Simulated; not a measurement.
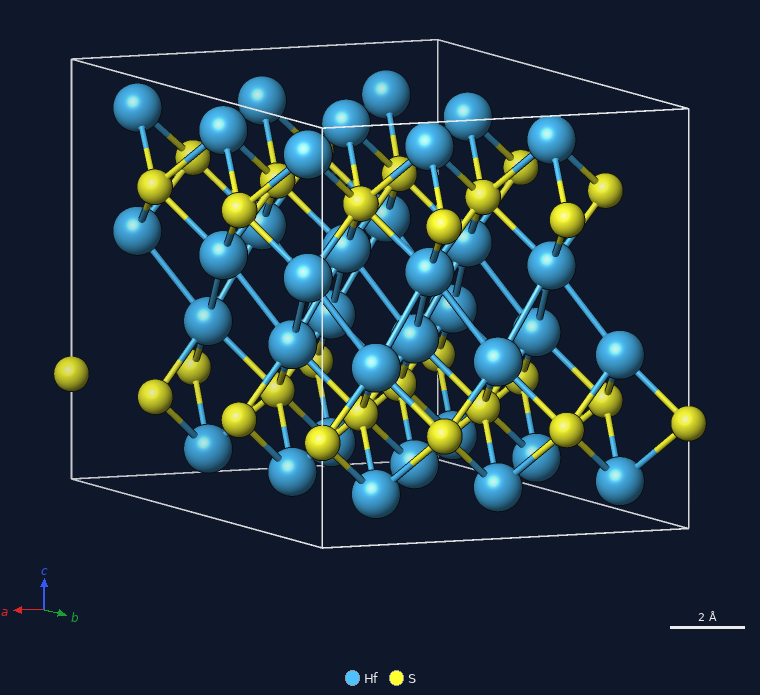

The structure (ball-and-stick view of the cell of the calculation, seen at an oblique angle). An atom can appear more than once, as a periodic image.

Single-point calculation, with input and output: Hf₃₆S₁₇ (part 1 of 3)

- system: Hf₃₆S₁₇ (defect cell, 53 atoms in the cell)
- method: DFT PBE, scalar-relativistic, plane waves, PAW, spin-polarised

The structure derives from a Materials Project entry.

Input file
```yaml
crystal:
  lattice:
    - [10.122821, 0.0, 0.0]
    - [-5.061411, 8.76662, 0.0]
    - [0.0, 0.0, 11.717407]
  atoms:
    - { symbol: Hf, position: [0.2136398336, 0.1065830292, 0.8969320048], spin: 0.2 }
    - { symbol: Hf, position: [0.2220354386, 0.4442027233, 0.8998760691] }
    - { symbol: Hf, position: [0.2222135128, 0.777719554, 0.8999705051] }
    - { symbol: Hf, position: [0.5546400325, 0.1095192265, 0.8988816428] }
    - { symbol: Hf, position: [0.5548592031, 0.4452486263, 0.8988513312] }
    - { symbol: Hf, position: [0.5557108092, 0.7777802994, 0.8998823497] }
    - { symbol: Hf, position: [0.8930994427, 0.1068189808, 0.8971097808], spin: 0.2 }
    - { symbol: Hf, position: [0.8904446825, 0.4450791107, 0.8988833774] }
    - { symbol: Hf, position: [0.8928043725, 0.7858135232, 0.897031411], spin: 0.2 }
    - { symbol: Hf, position: [0.1110422893, 0.2222689293, 0.4007127728] }
    - { symbol: Hf, position: [0.1111378254, 0.5554908332, 0.3998907899] }
    - { symbol: Hf, position: [0.1112563718, 0.8888389075, 0.400745562] }
    - { symbol: Hf, position: [0.4428384271, 0.2213970472, 0.4022822857] }
    - { symbol: Hf, position: [0.444410359, 0.5555050581, 0.3998589813] }
    - { symbol: Hf, position: [0.4444028054, 0.8887990701, 0.3998359734] }
    - { symbol: Hf, position: [0.7786511923, 0.2212285708, 0.4023604665] }
    - { symbol: Hf, position: [0.7785991348, 0.5571969458, 0.4022911067] }
    - { symbol: Hf, position: [0.7775148359, 0.8886958377, 0.400719582] }
    - { symbol: Hf, position: [0.2138377776, 0.1067567335, 0.6033948871], spin: 0.2 }
    - { symbol: Hf, position: [0.2222813905, 0.4443633594, 0.6004893731] }
    - { symbol: Hf, position: [0.2221827976, 0.7776366552, 0.6004827847] }
    - { symbol: Hf, position: [0.5547708048, 0.109360211, 0.6014910134] }
    - { symbol: Hf, position: [0.5546335289, 0.4451642259, 0.6015077857] }
    - { symbol: Hf, position: [0.5554043249, 0.7776729609, 0.6004651985] }
    - { symbol: Hf, position: [0.8932720833, 0.1066136317, 0.6035459017], spin: 0.2 }
    - { symbol: Hf, position: [0.8904745218, 0.4451565372, 0.6015124813] }
    - { symbol: Hf, position: [0.8931471926, 0.786051807, 0.6033915128], spin: 0.2 }
    - { symbol: Hf, position: [0.1111713663, 0.222314673, 0.0998166161] }
    - { symbol: Hf, position: [0.111049064, 0.5554051845, 0.1005884618] }
    - { symbol: Hf, position: [0.1112217782, 0.8887358318, 0.0997598687] }
    - { symbol: Hf, position: [0.4427025802, 0.2213278073, 0.0982120349] }
    - { symbol: Hf, position: [0.4443781056, 0.5554156724, 0.1005348759] }
    - { symbol: Hf, position: [0.4445031624, 0.8889122285, 0.1005518859] }
    - { symbol: Hf, position: [0.7785523026, 0.2214378215, 0.0982852041] }
    - { symbol: Hf, position: [0.7785752954, 0.5570357897, 0.0982165307] }
    - { symbol: Hf, position: [0.777664687, 0.8888865693, 0.0998338255] }
    - { symbol: S, position: [-0.0002764752, 0.3313103465, 0.7501750074] }
    - { symbol: S, position: [-0.0001803206, 0.6682496674, 0.7502453851] }
    - { symbol: S, position: [0.3316560604, 3.32097e-05, 0.7501655649] }
    - { symbol: S, position: [0.3316476927, 0.3313181822, 0.7501936678] }
    - { symbol: S, position: [0.3332951144, 0.6665553294, 0.7502319203] }
    - { symbol: S, position: [0.6685962572, 0.0002013331, 0.750173295] }
    - { symbol: S, position: [0.6666400722, 0.3332503577, 0.750142309] }
    - { symbol: S, position: [0.6685387737, 0.6683322449, 0.7500916134] }
    - { symbol: S, position: [9.0106e-06, -6.50769e-05, 0.2502514133] }
    - { symbol: S, position: [-0.0008578869, 0.3326870234, 0.2502338145] }
    - { symbol: S, position: [-0.0007498613, 0.6664408109, 0.2502299592] }
    - { symbol: S, position: [0.3335913595, 0.0007934747, 0.2502341476] }
    - { symbol: S, position: [0.3334625644, 0.3326702246, 0.2502995798] }
    - { symbol: S, position: [0.333323105, 0.666588884, 0.2501538396] }
    - { symbol: S, position: [0.6672329297, 0.0008149972, 0.2502514939] }
    - { symbol: S, position: [0.6666484625, 0.3332830867, 0.2502917098] }
    - { symbol: S, position: [0.6672057866, 0.6663933619, 0.2501975887] }
magnetization:
  spin_polarized: true
basis:
  ecutwfc: 420
  fft_grid_basis: typed
kpoints:
  mp_grid: { grid: [3, 3, 1] }
hamiltonian:
  xc: pbe
  pseudopotentials: { kind: paw }
scf:
  occupations: { method: gaussian, width: 0.05 }
output:
  forces: true
  stress: false
  eigenvalues: true
  bader: true
  write_density: true
  volumetric_format: npy
  populations: true
```

Machine: 8 threads of Arm Neoverse V2, 24 GiB of memory available, shared host.

Launched with:
```bash
dft run input.yaml --threads 8 --pin off --max-ram 16384MiB --backend cpu --events-out ev --progress --plain --runs-dir out
```

Log
```
Engine: dft, aarch64-unknown-linux-gnu
Pseudopotentials: kind: paw
Pseudopotential: Hf, paw, valence charge 26, recommended cutoff 420 eV (normal), Hf.paw
Pseudopotential: S, paw, valence charge 6, recommended cutoff 420 eV (normal), S.paw
Functional definition: PBE
  parameter kappa = 0.804
  parameter beta = 0.06672455060314922
  exchange = pbe_x(kappa = kappa, mu = beta*pi^2/3)
  correlation = pbe_c(beta = beta)
Crystal: 53 atoms, lattice volume = 1039.837 Å³
Basis set: ecut = 420 eV, 20271 PW (Γ), exchange–correlation on 144×144×160 points (8 copies of the dense FFT grid, shifted against one another)
Bands: 624, of which v1, the nominal top of the filled ones, is band 519 counted from 1 (518 counted from 0)
Symmetry: 1 space group operations
Space group: P1 (ITA 1), of the structure as read, at distance tolerance 1.0e-4 Å
Magnetic group: BNS 1.1 (UNI 1), of the structure as read, at distance tolerance 1.0e-4 Å
k-points: 5 of 9 (time reversal used)
Non-local potential: Hf, projectors of the file, l = 0: 3, l = 1: 2, l = 2: 2, l = 3: 3
Non-local potential: S, projectors of the file, l = 0: 2, l = 1: 2, l = 2: 2
PAW form: soft (Blöchl's): semilocal exchange-correlation on the pseudo side does not see the compensation charge
PAW one-centre angular grid: Hf, 590 points (default); XC on 64 Gauss nodes
PAW one-centre angular grid: S, 110 points (default); XC on 64 Gauss nodes
Initial density: superposition of atomic densities (chi_scale 0.1, normalization cell, long waves kept (reshape's long-wave potential 0.30 eV rms))
Starting moments: Σ|m| = 1.2 μB on 6 of 53 sites
Initial wavefunctions: pseudopotential atomic-orbital guess
Functional: x = pbe(κ = 0.804, μ = 0.2195149727645171), c = pbe(β = 0.06672455060314922)
SCF iter   1: F=—  HF=-581405.721558 eV  |F-HF|=—  |Δ(HF+E_count)|=         —  Δρ=3.45e-2 (↑3.41e-2 ↓3.45e-2)  dr2=2.62e2  dr2_m=1.93e-2  M=0.153 μB ∫|m|=0.291 μB  β_m=0.30  ethr=3.10e-3  ⟨swp⟩=5.0  Hψ=18439  notcnv=0  defer=81
Mixer restart at iter 1: flushing history
preconditioner: auto → Kerker (q_TF=auto, 2.727 Å⁻¹)  [metal: Δε(μ)=0.033 eV  Ē_g=16.981 eV  σ=0.050 eV  W_gap=0.35  n_scr=364 (ndim 8)  ℏωp=35.8 eV  f_vac=0.000  D(μ)=20.42/eV (n_scr^D=108)]
spin=Collinear: Kerker preconditioning applied to the charge; magnetization (m = ρ↑ − ρ↓) channel mixes plain (no charge-response kernel on spin).
SCF iter   2: F=—  HF=-581389.113816 eV  |F-HF|=—  |Δ(HF+E_count)|=    1.66e1  Δρ=2.62e-2 (↑2.58e-2 ↓2.62e-2)  dr2=1.70e2  dr2_m=1.00e-2  M=0.124 μB ∫|m|=0.267 μB  β_m=0.65  ethr=3.10e-3  ⟨swp⟩=2.0  Hψ=7354  notcnv=0  defer=890
SCF iter   3: F=—  HF=-581356.918444 eV  |F-HF|=—  |Δ(HF+E_count)|=    3.22e1  Δρ=7.90e-3 (↑7.90e-3 ↓7.87e-3)  dr2=1.23e1  dr2_m=1.75e-4  M=0.008 μB ∫|m|=0.080 μB  β_m=0.75  ethr=3.10e-3  ⟨swp⟩=3.2  Hψ=10917  notcnv=0  defer=890
SCF iter   4: F=—  HF=-581355.174886 eV  |F-HF|=—  |Δ(HF+E_count)|=    1.74e0  Δρ=4.85e-3 (↑4.82e-3 ↓4.85e-3)  dr2=1.62e0  dr2_m=8.35e-5  M=-0.012 μB ∫|m|=0.028 μB  β_m=0.65  ethr=1.18e-3  ⟨swp⟩=3.2  Hψ=10125  notcnv=0  defer=936
SCF iter   5: F=—  HF=-581354.506877 eV  |F-HF|=—  |Δ(HF+E_count)|=   6.68e-1  Δρ=2.72e-3 (↑2.70e-3 ↓2.72e-3)  dr2=6.70e-1  dr2_m=3.48e-5  M=-0.010 μB ∫|m|=0.022 μB  β_m=0.79  ethr=1.56e-4  ⟨swp⟩=2.0  Hψ=11276  notcnv=0  defer=936
SCF iter   6: F=—  HF=-581354.368386 eV  |F-HF|=—  |Δ(HF+E_count)|=   1.38e-1  Δρ=7.71e-4 (↑7.71e-4 ↓7.66e-4)  dr2=9.84e-2  dr2_m=2.27e-6  M=-0.003 μB ∫|m|=0.010 μB  β_m=0.84  ethr=6.45e-5  ⟨swp⟩=3.0  Hψ=10112  notcnv=0  defer=936
preconditioner: auto → Resta (q_TF=auto, 2.727 Å⁻¹)  ε∞=5.4  [insulator: Δε(μ)=0.095 eV  Ē_g=17.097 eV  σ=0.050 eV  W_gap=0.66  n_scr=364 (ndim 8)  ℏωp=35.8 eV  f_vac=0.000  D(μ)=14.94/eV (n_scr^D=72)  ε∞_Penn≈5.4]
spin=Collinear: Resta preconditioning applied to the charge; magnetization (m = ρ↑ − ρ↓) channel mixes plain (no charge-response kernel on spin).
SCF iter   7: F=—  HF=-581354.373161 eV  |F-HF|=—  |Δ(HF+E_count)|=   4.77e-3  Δρ=4.21e-4 (↑4.21e-4 ↓4.20e-4)  dr2=2.71e-2  dr2_m=2.95e-7  M=-0.002 μB ∫|m|=0.005 μB  β_m=0.92  ethr=9.48e-6  ⟨swp⟩=2.0  Hψ=11714  notcnv=0  defer=940
SCF iter   8: F=—  HF=-581354.374861 eV  |F-HF|=—  |Δ(HF+E_count)|=   1.70e-3  Δρ=2.14e-4 (↑2.14e-4 ↓2.14e-4)  dr2=1.32e-2  dr2_m=7.07e-8  M=-0.001 μB ∫|m|=0.003 μB  β_m=0.78  ethr=2.62e-6  ⟨swp⟩=2.0  Hψ=10036  notcnv=0  defer=940
SCF iter   9: F=—  HF=-581354.372330 eV  |F-HF|=—  |Δ(HF+E_count)|=   2.53e-3  Δρ=1.13e-4 (↑1.12e-4 ↓1.13e-4)  dr2=4.23e-3  dr2_m=1.77e-8  M=-0.001 μB ∫|m|=0.001 μB  β_m=0.66  ethr=1.27e-6  ⟨swp⟩=3.3  Hψ=9767  notcnv=0  defer=912
SCF iter  10: F=—  HF=-581354.372082 eV  |F-HF|=—  |Δ(HF+E_count)|=   2.48e-4  Δρ=4.74e-5 (↑4.71e-5 ↓4.74e-5)  dr2=5.02e-4  dr2_m=7.12e-9  M=-0.001 μB ∫|m|=0.001 μB  β_m=0.67  ethr=4.08e-7  ⟨swp⟩=2.0  Hψ=9516  notcnv=0  defer=914
SCF iter  11: F=—  HF=-581354.372130 eV  |F-HF|=—  |Δ(HF+E_count)|=   4.75e-5  Δρ=2.31e-5 (↑2.31e-5 ↓2.31e-5)  dr2=8.43e-5  dr2_m=3.81e-9  M=-0.000 μB ∫|m|=0.001 μB  β_m=0.77  ethr=4.83e-8  ⟨swp⟩=2.0  Hψ=6992  notcnv=0  defer=914
SCF iter  12: F=—  HF=-581354.372126 eV  |F-HF|=—  |Δ(HF+E_count)|=   4.19e-6  Δρ=1.25e-5 (↑1.25e-5 ↓1.24e-5)  dr2=3.01e-5  dr2_m=1.24e-9  M=-0.000 μB ∫|m|=0.000 μB  β_m=0.70  ethr=8.12e-9  ⟨swp⟩=2.0  Hψ=11316  notcnv=0  defer=914
SCF iter  13: F=—  HF=-581354.372124 eV  |F-HF|=—  |Δ(HF+E_count)|=   2.11e-6  Δρ=4.37e-6 (↑4.37e-6 ↓4.37e-6)  dr2=2.20e-6  dr2_m=3.07e-10  M=-0.000 μB ∫|m|=0.000 μB  β_m=0.63  ethr=2.90e-9  ⟨swp⟩=2.0  Hψ=8364  notcnv=0  defer=914
SCF iter  14: F=—  HF=-581354.372123 eV  |F-HF|=—  |Δ(HF+E_count)|=   2.91e-7  Δρ=2.39e-6 (↑2.37e-6 ↓2.39e-6)  dr2=4.19e-7  dr2_m=1.67e-10  M=-0.000 μB ∫|m|=0.000 μB  β_m=0.59  ethr=2.12e-10  ⟨swp⟩=2.0  Hψ=10118  notcnv=0  defer=914
SCF iter  15: F=—  HF=-581354.372123 eV  |F-HF|=—  |Δ(HF+E_count)|=   2.97e-8  Δρ=1.14e-6 (↑1.13e-6 ↓1.14e-6)  dr2=1.02e-7  dr2_m=6.42e-11  M=-0.000 μB ∫|m|=0.000 μB  β_m=0.75  ethr=4.04e-11  ⟨swp⟩=2.0  Hψ=10964  notcnv=0  defer=914
SCF iter  16: F=-581354.372123 eV  HF=-581354.372123 eV  |F-HF|=2.95e-8  |Δ(HF+E_count)|=   1.48e-8  Δρ=4.53e-7 (↑4.46e-7 ↓4.53e-7)  dr2=1.96e-8  dr2_m=1.71e-11  M=-0.000 μB ∫|m|=0.000 μB  ethr=9.63e-12  ⟨swp⟩=12.1  Hψ=32753  notcnv=0
SCF 1 converged in 16 iterations: F = -581354.372123 eV  dr2 = 1.96e-8
  greatest PAW one-centre occupation: 0.998 electrons in one spin orbital (limit 2), on the Hf atom at site 6 (counted from 0), in its partial waves of l = 0
```

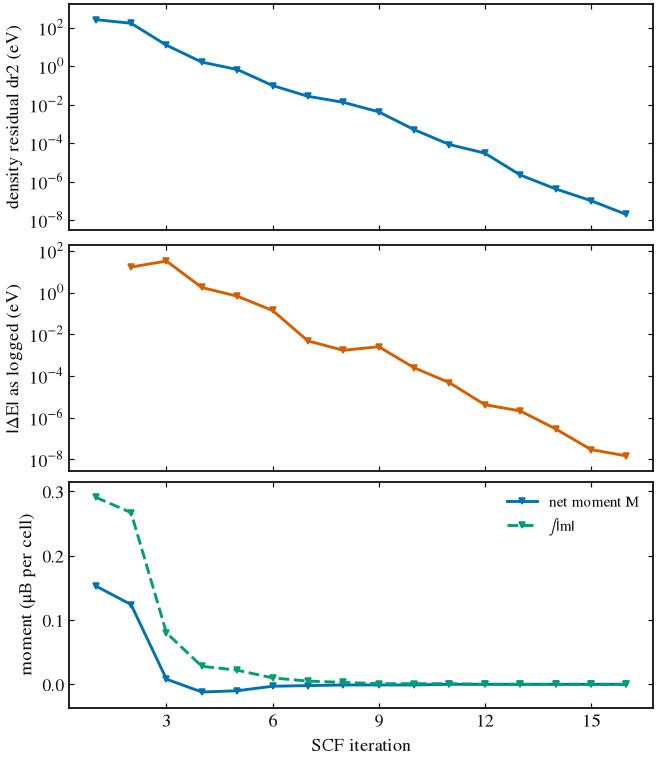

Convergence of the self-consistent field: density residual dr2, size of the energy change and magnetic moment against the SCF iteration. The residual falls at every step. The net moment goes from 0.2 to 0.0 μB per cell, and ∫|m| falls to zero.

Time and hardware: the run behind this (53 atoms in its input) needed 11 min (wall time) on 8 threads of Arm Neoverse V2. The machine was shared, so the time is rough. The program was a development build.
